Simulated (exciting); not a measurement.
The Ca L₂,₃ edge of atom 1 in CaF2 (Fluorite), space group Fm-3m, with 8 F at 2.37 Å (cubic, site symmetry m-3m), was computed at 4 levels: exchange and screened direct term (singlet BSE), exchange term alone (RPA), independent particles and screened direct term alone. Common settings: exciting, all-electron LAPW+lo, PBEsol, spinor conduction states, 2×2×2 shifted k points, 26 conduction spinor bands, |G+q| up to 4.5 bohr⁻¹ (5.4 in the exchange term), full RPA screening with nempty = 43, Lorentzian half width 0.25 eV.

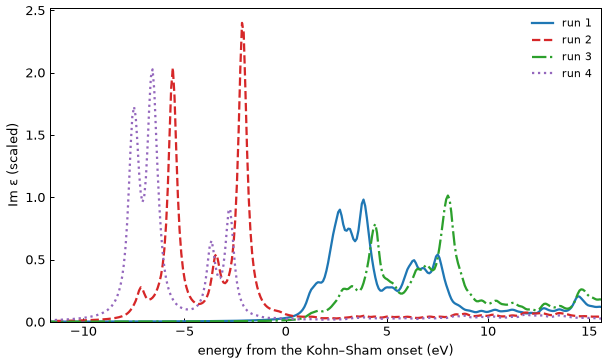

Energy from the Kohn–Sham onset, core level to the lowest empty state found on the meshes used; all runs on one relative scale.

Which run is which, and why?

Run 1: independent particles; highest local maximum in the window at 3.8 eV. Run 2: exchange and screened direct term (singlet BSE); highest local maximum in the window at -2.2 eV. Run 3: exchange term alone (RPA); highest local maximum in the window at 8.0 eV. Run 4: screened direct term alone; highest local maximum in the window at -6.6 eV. The attractive direct term pulls weight down: the curves pass 0.36 at 2.0, -6.2, 3.9 and -8.1 eV in the order of the runs. Exchange is repulsive: the centre of weight of the curve lies at -2.0 eV with it and at -4.3 eV without it. In the runs without the direct term the fine structure is partly noise of the 8-point mesh. Exchange alone moves the bare spectrum by 71 % r.m.s., towards higher energy.

Measured cost of this study's runs, whether or not they are used above (exciting, PBEsol, LAPW, spin-orbit, CaF2, 3 atoms), on shared hosts:

| run | k-mesh | empty bands | hardware | runs | wall time |
| --- | --- | --- | --- | --- | --- |
| SCF | 4×4×4 | – | 4 MPI ranks of Arm Neoverse V1 | 2 | 40 to 42 s each |
| core-level BSE | 2×2×2 | 26 | 4 MPI ranks of Arm Neoverse V1 | 1 | 46 min |
| independent-particle core spectrum, from stored matrix elements | 2×2×2 | 26 | 4 threads of Arm Neoverse V1 | 1 | 1.5 s |
| core-level BSE without the direct term, from stored matrix elements | 2×2×2 | 26 | 4 threads of Arm Neoverse V1 | 1 | 3 s |
| core-level BSE without exchange, from stored matrix elements | 2×2×2 | 26 | 4 threads of Arm Neoverse V1 | 1 | 3 s |

Each time is that of one step. Some steps read the files of earlier runs, which need not all be listed here.

[Hosts, paths, dates, database ids (printed as entryN), source tags and the programs' standing remarks are cut or masked in the printed files.]
